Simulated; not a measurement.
# ⁷Li MAS spectrum of paramagnetic Li₂MnF₆ at two spinning rates

Li₂MnF₆, trigonal, space group P3̄m1 (No. 164). Each Mn ion has spin 3/2; the little of its spin density that sits at the other nuclei shifts their NMR lines. That density was computed with PBEsol (U = 3.9 eV on Mn), relaxed atoms and all moments parallel, and scaled down to the polarisation that a field gives above the ordering temperature, as S(S + 1)/(T − θ), with θ set to zero, which leaves the size of the shifts rough. The spread of the sidebands comes from the dipole fields of the ions. The spectra are drawn for 9.4 T (155.6 MHz) and 330 K, with lines of a set width; real ones are often much broader and then run together.

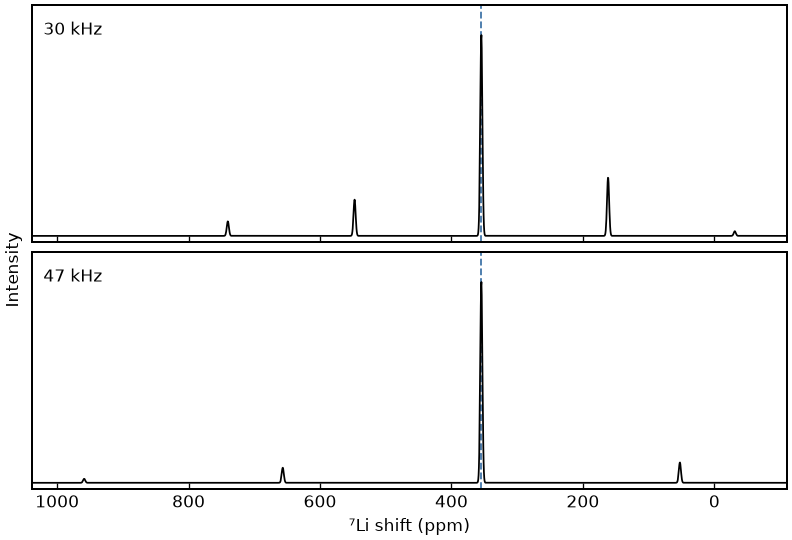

The isotropic line stands at 355 ppm (dashed) in both spectra. All others are sidebands, 193 ppm apart at 30 kHz and 302 ppm at 47 kHz, so they move when the rate changes and give themselves away. Faster spinning also leaves fewer of them. Orbital shifts and those from an anisotropic g aren't included. Quadrupolar couplings are left out too.

Measured cost: 31 s on 4 threads of Arm Neoverse V2, shared host (SCF and fields at the nuclei, PBEsol+U, spin-polarised, Li2MnF6, 27 atoms, k-mesh 3×3×5, cutoff 420 eV).
